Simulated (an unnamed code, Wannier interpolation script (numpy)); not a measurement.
# NbRu: Hall response under strain

How sensitive is the Hall response of NbRu to the lattice?

Main program and level: unnamed code; PBE, plane waves, spinors with spin–orbit coupling; Wannier interpolation.

## Step 1: Starting point

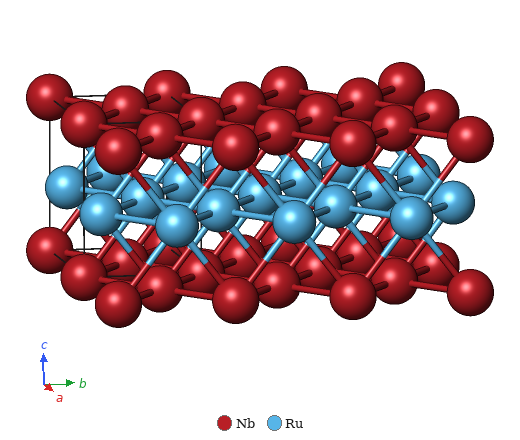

The starting structure, seen slightly off an axis (niobium red, ruthenium blue). 2×3×1 cells are drawn. This picture shows the conventional cell, with its axes. Some periodic images of atoms are drawn too.

The cell is taken from the Materials Project. The cell comes from a database of computed structures and need not be a phase that has been made.

## Step 2: Self-consistent run, the unnamed code

A spin Hall current needs spin–orbit coupling here, so the states are spinors from the start. The run fixes the density and the energy scale for the windows of the Wannier step. A path through the zone is solved too, as a test for the model.

input.yaml reads:

```yaml
crystal:
  lattice:
    - [2.328933252, -1.637125, 0.0]
    - [2.328933252, 1.637125, 0.0]
    - [-0.0144865691, 0.0, 4.2370870204]
  atoms:
    - { symbol: Nb, position: [0.0, 0.0, 0.0] }
    - { symbol: Ru, position: [0.5, 0.5, 0.5] }
kpoints:
  mp_grid: { grid: [8, 8, 5] }
  band_path:
    path:
      - [0.0, 0.0, 0.0]
      - [-0.3735363265, 0.3735363265, 0.0]
      - [-0.6264636735, -0.3735363265, 0.0]
      - [-0.5, -0.5, 0.0]
      - [0.0, 0.0, 0.0]
      - [-0.5, -0.5, 0.5]
    npoints: 15
scf:
  occupations: { method: fermi_dirac, width: 0.05 }
  n_extra_bands: 25
  max_iter: 120
hamiltonian:
  xc: pbe
magnetization:
  noncollinear: true
  spin_orbit: true
output:
  write_bands: true
  eigenvalues: true
checkpoint:
  write: ck
```

The run is started by

```
> dft run input.yaml --threads 2 --pin off --max-ram 5120MiB --backend cpu --events-out ev --progress --plain --runs-dir out
```

Numbers of over 12 decimals in the logs are rounded to 6 here.

The program printed:

```text
scf.n_extra_bands = 25 over 29 filled bands (N_el = 29.0): the run solves 54 bands
Engine: dft, aarch64-unknown-linux-gnu
Pseudopotentials: kind: paw_fr
Pseudopotential: Nb, paw_fr, valence charge 13, recommended cutoff 420 eV (normal), Nb.paw#standard-fr
Pseudopotential: Ru, paw_fr, valence charge 16, recommended cutoff 420 eV (normal), Ru.paw#standard-fr
Functional definition: PBE
[...]
k-point 0: bands = [... 25 lower, 18.3518, 19.3824, 19.3824, 19.7469, 19.7469, 20.6960, 20.6960, 22.5400, ... 21 higher]
  k-point 1: bands = [... 25 lower, 18.4785, 19.1246, 19.1246, 19.6959, 19.6959, 19.9954, 19.9954, 21.6567, ... 21 higher]
  k-point 2: bands = [... 25 lower, 18.6189, 18.8113, 18.8113, 19.1221, 19.1221, 19.6237, 19.6237, 20.1697, ... 21 higher]
  k-point 92: bands = [... 25 lower, 17.6297, 19.2204, 19.2204, 20.4495, 20.4495, 21.2138, 21.2138, 21.7837, ... 21 higher]
[key lines of the parts left out:]
SCF converged after 9 iterations
Magnetization: |M| = 0.0000 μB,  M = (+0.0000, +0.0000, +0.0000) μB
Free energy (F): -10433.698128 eV
Fermi energy:    19.981184 eV
```

It took 18 s on 2 threads of Arm Neoverse V2, shared host; peak memory 0.57 GiB; 36 s of CPU time.

This step gave:

* Fermi energy: 19.98 eV

The run, held to time reversal, converged; its Fermi energy lies at 19.98 eV on this program's zero.

## Step 3: The Wannier set

Hall sums need up to millions of k-points, far too many to solve directly. Wannier functions carry the Hamiltonian from a coarse mesh to any point. States in the frozen window are kept exactly on the mesh, and the wide outer window gives the s and p orbitals states to project on.

Trial orbitals: Nb 5s, Nb 5p, Nb 4d, Ru 5s, Ru 5p and Ru 4d (36 spinor functions). The windows are counted from the Fermi energy of the run before: outer to 38.9 eV above it, frozen to 3.0 eV.

input.yaml, the sections that differ from step 2:

```yaml
kpoints:
  mp_grid: { grid: [8, 8, 5] }
checkpoint:
  read: ck
output:
  wannier:
    kmesh: [5, 5, 3]
    projections:
      - { species: Nb, l: s, shell: 5 }
      - { species: Nb, l: p, shell: 5 }
      - { species: Nb, l: d, shell: 4 }
      - { species: Ru, l: s, shell: 5 }
      - { species: Ru, l: p, shell: 5 }
      - { species: Ru, l: d, shell: 4 }
    seedname: w
    disentanglement:
      window: [12.83, 58.91]
      frozen_window: [12.83, 22.98]
      conv_tol: 1.0e-07
      mix: 1.0
    minimise: true
    conv_tol: 1.0e-05
    max_iter: 1500
    write_tb: true
# crystal, scf, hamiltonian, magnetization: as in step 2
```

The program printed:

```text
Nb: the file doesn't list 5p, so it is added from the neutral free atom; the dataset's partial waves leave at most 1.7e-3 of an orbital's norm unspanned inside its sphere
Ru: the file doesn't list 5p, so it is added from the neutral free atom; the dataset's partial waves leave at most 2.3e-2 of an orbital's norm unspanned inside its sphere
[...]
Crystal: 2 atoms, lattice volume = 32.310 Å³
[...]
k-point 2: bands = [... 25 lower, 18.6189, 18.8112, 18.8112, 19.1220, 19.1220, 19.6236, 19.6236, 20.1697, ... 21 higher]
  k-point 92: bands = [... 25 lower, 17.6297, 19.2204, 19.2204, 20.4495, 20.4495, 21.2137, 21.2137, 21.7837, ... 21 higher]
Wannier search: line search 1 of at most 1500: gauge-dependent spread (as the search counts it) 20.0599738 Å², largest recent change 9.0e0 Å² and fall left 1.4e-1 Å² against conv_tol 1.0e-5 Å², 0 stops escaped
[key lines of the parts left out:]
SCF converged after 3 iterations
Magnetization: |M| = 0.0000 μB,  M = (+0.0000, +0.0000, +0.0000) μB
Free energy (F): -10433.698128 eV
Fermi energy:    19.981144 eV
```

Run time: 58 s. Hardware: 2 threads; peak memory 0.9 GiB.

Numbers from this step:

| Item | Value |
| --- | --- |
| gauge-invariant spread | 32.02 Å² |
| total spread | 37.80 Å² |
| line searches of the spread | 52 |
| subspace iterations | 213 |
| mean miss of frozen states between mesh points | 0.01068 eV |

## Step 4: Interpolation on dense meshes

The spin Berry curvature peaks sharply where spin–orbit coupling splits states near the Fermi energy, so the sum is repeated on finer meshes, and a temperature smooths the occupation step.

A script picks the subspace from the projections, lowers the spread by a short descent, and takes spin and orbital operators from the orthonormalised projections. Pairs of states closer than 0.02 eV are damped in the spin and orbital sums (the key broadening serves the optics alone). Meshes are rounded to multiples of the Wannier mesh, and the results are averaged over the point group, which imposes its zeros and equalities. The tops of the windows are set anew from the energies on the Wannier mesh. The key l_leaves_out drops the listed p shells from the orbital operator. 

berry.in reads:

```
seed = w
model = projections
fermi_energy = 19.98118
temperature = 300
threads = 2
electrons = 13
meshes = 10 10 6  25 25 15  40 40 24
reduce_mesh = true
outer_window = 12.83 58.24
frozen_window = 12.83 22.98
subspace_iterations = 15
spread_steps = 150
start = atomic
l_leaves_out = 2 5  # p shells of the metals
broadening = 0.1
bands_file = bands.tsv
path = 0 0 0  -0.37353633 0.37353633 -0  -0.62646367 -0.37353633 0  -0.5 -0.5 0  0 0 0  -0.5 -0.5 0.5
check_window = 1.5
```

The run is started by

```
> python berry.py berry.in
```

The program printed:

```text
Wannier interpolation of Berry-phase quantities

 bands 86, functions 36, k-points 75 (5 5 3), neighbours 12
 states in the outer window: 64 to 68; frozen: 18 to 24
 subspace: Omega_I = 32.6294 A^2 after 15 iterations; least singular value of the projections 3.35e-02; spread descent 150 steps; share on the trial orbitals 0.9853
 total spread 39.7840 A^2
   n      centre (A)                     spread (A^2)
   1    0.6354   -0.0001    0.5977     1.2510
   2    0.0011    0.8755   -0.0001     1.2303
   3    0.6322    0.0004   -0.6018     1.2557
   4    0.6296    0.0005   -0.5949     1.2552
   5   -0.6373    0.0006    0.5911     1.2597
   6   -0.6384    0.0005    0.5883     1.2572
[...]
sums are averaged over 8 operations of the point group (4 with time reversal)
 Fermi level of the model for 13 electrons at 300 K: 19.9819 eV (+1 meV from the typed one)

 bands on the path within 1.5 eV of the Fermi level: miss against the run's own, r.m.s. 17.8 meV, largest 66 meV (813 levels)
 model ready after 25 s

 anomalous Hall conductivity at the Fermi level (S/cm)
   mesh            T = 0: yz          zx          xy    |  T: yz          zx          xy       seconds   points summed
   10   10    6          0.0         0.0         0.0  |         0.0         0.0         0.0       0.9       600
   25   25   15          0.0         0.0         0.0  |         0.0         0.0         0.0       3.9      2925
   40   40   24          0.0         0.0         0.0  |         0.0         0.0         0.0      14.0     11250
 mesh 10 10 6: spin Hall z:xy x:yz y:zx     231.9     456.9      -1.0; orbital    3179.4    5021.3    1278.3; Nernst   0.000   0.000   0.000
 mesh 25 25 15: spin Hall z:xy x:yz y:zx      74.9     420.0     -24.4; orbital    3040.9    4713.0    2450.6; Nernst   0.000   0.000   0.000
 mesh 40 40 24: spin Hall z:xy x:yz y:zx     148.2     436.0       3.2; orbital    3141.7    4752.6    2258.6; Nernst   0.000   0.000   0.000
 largest part removed by the averaging on the shifted mesh 10 10 6 (noise of model and mesh): ahc 31, shc 128, ohc 680

 at the Fermi level, T = 300 K: states below 12.993, density of states 2.681 /eV a cell
[...]
plasma energies xx yy zz (eV):    6.637    6.774    7.513
[...]
spin Hall conductivity ((hbar/e) S/cm); rows current, columns field
   x         0.0        9.4        0.0
           -16.1        0.0      436.0
             0.0     -454.2        0.0
   y        -8.3        0.0        1.3
             0.0       -8.1        0.0
             3.2        0.0        2.2
   z         0.0      148.2        0.0
          -165.5        0.0       21.9
             0.0      -24.2        0.0
 orbital (atom-centred) Hall conductivity ((hbar/e) S/cm); rows current, columns field
   x         0.0      -18.8        0.0
            -7.1        0.0     4752.6
             0.0    -4368.2        0.0
   y       -41.3        0.0    -1041.1
             0.0       -2.3        0.0
          2258.6        0.0       -9.7
   z         0.0     3141.7        0.0
         -2675.7        0.0      -12.2
             0.0        1.8        0.0
[...]
done after 44 s
```

The job ended after 44 s (2 threads; peak memory 0.54 GiB; 65 s of CPU time).

The model follows the run's bands within 1.5 eV of the Fermi energy to 18 meV r.m.s. and 66 meV at worst, inside the 50 and 400 meV that were set as limits.

On the meshes from coarse to fine the spin Hall component z:xy at 300 K reads 232, 75 and 148 (hbar/e) S/cm. The last step changes it by about 49 %, so the sum is not converged.

T = 300 K, mesh [40, 40, 24]. Spin Hall conductivity against shift of the Fermi energy, zero at the neutral filling; values in (hbar/e) S/cm:

| shift of the Fermi energy (eV) | z:xy | x:yz | y:zx |
| --- | --- | --- | --- |
| -1.4 | -223 | -467 | -125 |
| -1.2 | -359 | -257 | -540 |
| -1.0 | -348 | -274 | -493 |
| -0.8 | -352 | -121 | -287 |
| -0.6 | -182 | -134 | -312 |
| -0.4 | 184 | -44.5 | -213 |
| -0.2 | 195 | 82 | 84.1 |
| 0.0 | 148 | 436 | 3.20 |
| 0.2 | -42.2 | 226 | -35.8 |
| 0.4 | -503 | 148 | 104 |
| 0.6 | -355 | 70.6 | 0.800 |
| 0.8 | -79.2 | 260 | -49.8 |
| 1.0 | -18 | 97.8 | 94.5 |
| 1.2 | 67.3 | 31.8 | 254 |
| 1.4 | 65.3 | 36.9 | 52.0 |

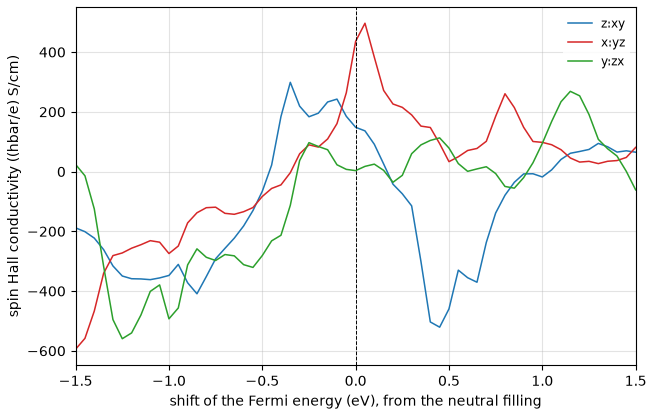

Spin Hall conductivity against shift of the Fermi energy.

## Step 5: SCF on spinors, the unnamed code

The cell is changed (volume strain -0.030, counted from the unstrained cell), and the chain is run anew.

The cell differs from the one that the last finished run ended in (a 2.847 → 2.818 Å, b 2.847 → 2.818 Å, c 4.237 → 4.194 Å).

input.yaml, the sections that differ from step 3:

```yaml
crystal:
  lattice:
    - [2.30540707, -1.62058725, 0.0]
    - [2.30540707, 1.62058725, 0.0]
    - [-0.01434023, 0.0, 4.19428524]
  atoms:
    - { symbol: Nb, position: [0.0, 0.0, 0.0] }
    - { symbol: Ru, position: [0.5, 0.5, 0.5] }
kpoints:
  mp_grid: { grid: [8, 8, 5] }
  band_path:
    path:
      - [0.0, 0.0, 0.0]
      - [-0.3735363255, 0.3735363255, 0.0]
      - [-0.6264636745, -0.3735363255, 0.0]
      - [-0.5, -0.5, 0.0]
      - [0.0, 0.0, 0.0]
      - [-0.5, -0.5, 0.5]
    npoints: 15
output:
  write_bands: true
  eigenvalues: true
checkpoint:
  write: ck
# scf, hamiltonian, magnetization: as in step 3
```

The run is started by

```
> dft run input.yaml --threads 2 --pin off --max-ram 5120MiB --backend cpu --events-out ev --progress --plain --runs-dir out
```

The program printed:

```text
[...]
Crystal: 2 atoms, lattice volume = 31.341 Å³
Basis set: ecut = 420 eV, 619 PW (Γ)
Bands: 54, of which v1, the nominal top of the filled ones, is band 29 counted from 1 (28 counted from 0)
Symmetry: 4 space group operations + 4 with time reversal
[...]
k-points: 93 of 320
Projection manifold: j_resolved (fully-relativistic pseudo-atomic orbitals)
[...]
k-point 0: bands = [... 25 lower, 19.0160, 20.0804, 20.0804, 20.4729, 20.4729, 21.4676, 21.4676, 23.3950, ... 21 higher]
  k-point 1: bands = [... 25 lower, 19.1506, 19.8088, 19.8088, 20.4180, 20.4180, 20.7446, 20.7446, 22.4814, ... 21 higher]
  k-point 2: bands = [... 25 lower, 19.2791, 19.5058, 19.5058, 19.8196, 19.8196, 20.3396, 20.3396, 20.9137, ... 21 higher]
  k-point 92: bands = [... 25 lower, 18.2717, 19.9238, 19.9238, 21.1910, 21.1910, 22.0185, 22.0185, 22.5759, ... 21 higher]
[key lines of the parts left out:]
SCF converged after 9 iterations
Magnetization: |M| = 0.0000 μB,  M = (+0.0000, +0.0000, +0.0000) μB
Free energy (F): -10433.691807 eV
Fermi energy:    20.716887 eV
```

It took 18 s on 2 threads; peak memory 0.56 GiB; 35 s of CPU time.

Numbers from this step:

```yaml
fermi_energy: 20.72 eV
```

The run, held to time reversal, converged; its Fermi energy lies at 20.72 eV on this program's zero.

## Step 6: Wannier functions

The Wannier step is made anew for this run.

Trial orbitals: Nb 5s, Nb 5p, Nb 4d, Ru 5s, Ru 5p and Ru 4d (36 spinor functions). The windows are counted from the Fermi energy of the run before: outer to 39.7 eV above it, frozen to 3.0 eV.

input.yaml, the sections that differ from step 5:

```yaml
kpoints:
  mp_grid: { grid: [8, 8, 5] }
checkpoint:
  read: ck
output:
  wannier:
    kmesh: [5, 5, 3]
    projections:
      - { species: Nb, l: s, shell: 5 }
      - { species: Nb, l: p, shell: 5 }
      - { species: Nb, l: d, shell: 4 }
      - { species: Ru, l: s, shell: 5 }
      - { species: Ru, l: p, shell: 5 }
      - { species: Ru, l: d, shell: 4 }
    seedname: w
    disentanglement: { window: [13.45, 60.45], frozen_window: [13.45, 23.72] }
# crystal, scf, hamiltonian, magnetization: as in step 5
```

The program printed:

```text
[...]
Crystal: 2 atoms, lattice volume = 31.341 Å³
Basis set: ecut = 420 eV, 619 PW (Γ)
Bands: 54, of which v1, the nominal top of the filled ones, is band 29 counted from 1 (28 counted from 0)
Symmetry: 4 space group operations + 4 with time reversal
[...]
k-points: 93 of 320
Projection manifold: j_resolved (fully-relativistic pseudo-atomic orbitals)
[...]
k-point 0: bands = [... 25 lower, 19.0159, 20.0803, 20.0803, 20.4729, 20.4729, 21.4676, 21.4676, 23.3950, ... 21 higher]
  k-point 1: bands = [... 25 lower, 19.1506, 19.8087, 19.8087, 20.4180, 20.4180, 20.7445, 20.7445, 22.4814, ... 21 higher]
  k-point 2: bands = [... 25 lower, 19.2791, 19.5058, 19.5058, 19.8196, 19.8196, 20.3396, 20.3396, 20.9137, ... 21 higher]
  k-point 92: bands = [... 25 lower, 18.2717, 19.9238, 19.9238, 21.1910, 21.1910, 22.0184, 22.0184, 22.5759, ... 21 higher]
[key lines of the parts left out:]
SCF converged after 3 iterations
Magnetization: |M| = 0.0000 μB,  M = (+0.0000, +0.0000, +0.0000) μB
Free energy (F): -10433.691807 eV
Fermi energy:    20.716859 eV
```

Wall time 45 s (2 threads); peak memory 0.84 GiB.

The run wrote the overlaps, projections and energies for the next step.

## Step 7: Sums over the zone

The script again builds its own model from the overlaps and sums it.

berry.in reads:

```
seed = w
model = projections
fermi_energy = 20.71689
temperature = 300
threads = 2
electrons = 13
meshes = 15 15 9  25 25 15  40 40 24
reduce_mesh = true
outer_window = 13.45 59.47
frozen_window = 13.45 23.72
subspace_iterations = 15
spread_steps = 150
start = atomic
broadening = 0.05
bands_file = bands.tsv
path = 0 0 0  -0.37353633 0.37353633 -0  -0.62646367 -0.37353633 0  -0.5 -0.5 0  0 0 0  -0.5 -0.5 0.5
check_window = 1.5
```

The run is started by

```
> python berry.py berry.in
```

The program printed:

```text
Wannier interpolation of Berry-phase quantities

 bands 86, functions 36, k-points 75 (5 5 3), neighbours 12
 states in the outer window: 64 to 68; frozen: 16 to 24
 subspace: Omega_I = 32.5084 A^2 after 15 iterations; least singular value of the projections 3.16e-02; spread descent 150 steps; share on the trial orbitals 0.9854
 total spread 39.2485 A^2
   n      centre (A)                     spread (A^2)
   1   -0.6296   -0.0013   -0.5961     1.2587
   2   -0.0015   -0.8704    0.0009     1.2339
   3   -0.6373   -0.0012    0.5883     1.2557
   4   -0.6430    0.0005    0.5843     1.2532
   5    0.6377    0.0004   -0.5896     1.2572
   6    0.6339   -0.0013   -0.5941     1.2567
[...]
sums are averaged over 8 operations of the point group (4 with time reversal)
 Fermi level of the model for 13 electrons at 300 K: 20.7195 eV (+3 meV from the typed one)

 bands on the path within 1.5 eV of the Fermi level: miss against the run's own, r.m.s. 27.5 meV, largest 111 meV (772 levels)
 model ready after 26 s

 anomalous Hall conductivity at the Fermi level (S/cm)
   mesh            T = 0: yz          zx          xy    |  T: yz          zx          xy       seconds   points summed
   15   15    9          0.0         0.0         0.0  |         0.0         0.0         0.0       2.7      2025
   25   25   15          0.0         0.0         0.0  |         0.0         0.0         0.0       3.8      2925
   40   40   24          0.0         0.0         0.0  |         0.0         0.0         0.0      14.0     11250
 mesh 15 15 9: spin Hall z:xy x:yz y:zx     205.1     573.6     -73.9; orbital    3364.7    5277.4    2232.7; Nernst   0.000   0.000   0.000
 mesh 25 25 15: spin Hall z:xy x:yz y:zx      68.7     391.9      -6.7; orbital    3854.3    5233.2    2581.3; Nernst   0.000   0.000   0.000
 mesh 40 40 24: spin Hall z:xy x:yz y:zx     155.4     437.9      23.8; orbital    3945.7    5357.3    2389.9; Nernst   0.000   0.000   0.000
 largest part removed by the averaging on the shifted mesh 15 15 9 (noise of model and mesh): ahc 38, shc 90, ohc 720

 at the Fermi level, T = 300 K: states below 12.995, density of states 2.552 /eV a cell
[...]
plasma energies xx yy zz (eV):    6.685    6.931    7.686
[...]
spin Hall conductivity ((hbar/e) S/cm); rows current, columns field
   x         0.0       -0.8        0.0
            15.0        0.0      437.9
             0.0     -453.9        0.0
   y       -10.5        0.0        8.9
             0.0        7.6        0.0
            23.8        0.0       26.6
   z         0.0      155.4        0.0
          -181.9        0.0        5.8
             0.0      -15.5        0.0
 orbital (atom-centred) Hall conductivity ((hbar/e) S/cm); rows current, columns field
   x         0.0      -27.6        0.0
             6.3        0.0     5357.3
             0.0    -4780.8        0.0
   y       -26.3        0.0    -1493.1
             0.0        1.7        0.0
          2389.9        0.0      -35.6
   z         0.0     3945.7        0.0
         -2822.3        0.0       18.1
             0.0       18.3        0.0
[...]
done after 47 s
```

The job ended after 47 s (2 threads; peak memory 0.54 GiB).

The model follows the run's bands within 1.5 eV of the Fermi energy to 27 meV r.m.s. and 111 meV at worst, inside the 50 and 400 meV that were set as limits.

On the meshes from coarse to fine the spin Hall component z:xy at 300 K reads 205, 69 and 155 (hbar/e) S/cm. The last step changes it by about 56 %, so the sum is not converged.

(Continued in part 2 of 2.)

[Logs and program files are shortened in this print: banners, set-up blocks, solver, clock and traceback lines can be left out without a mark of their own.]

[Logs are printed without paths, hosts, clocks, repeated set-up lines and the standing remarks that a program may print on its own settings, such as how far it seeks lower states.]

[Hosts, paths, dates, database ids (printed as entryN), source tags and the programs' standing remarks are cut or masked in the printed files.]

[Where a cell is said to come from a database of computed structures, the database is the Materials Project.]

[Lattice constants of own cells that a recipe calls measured were typed without a cited source.]
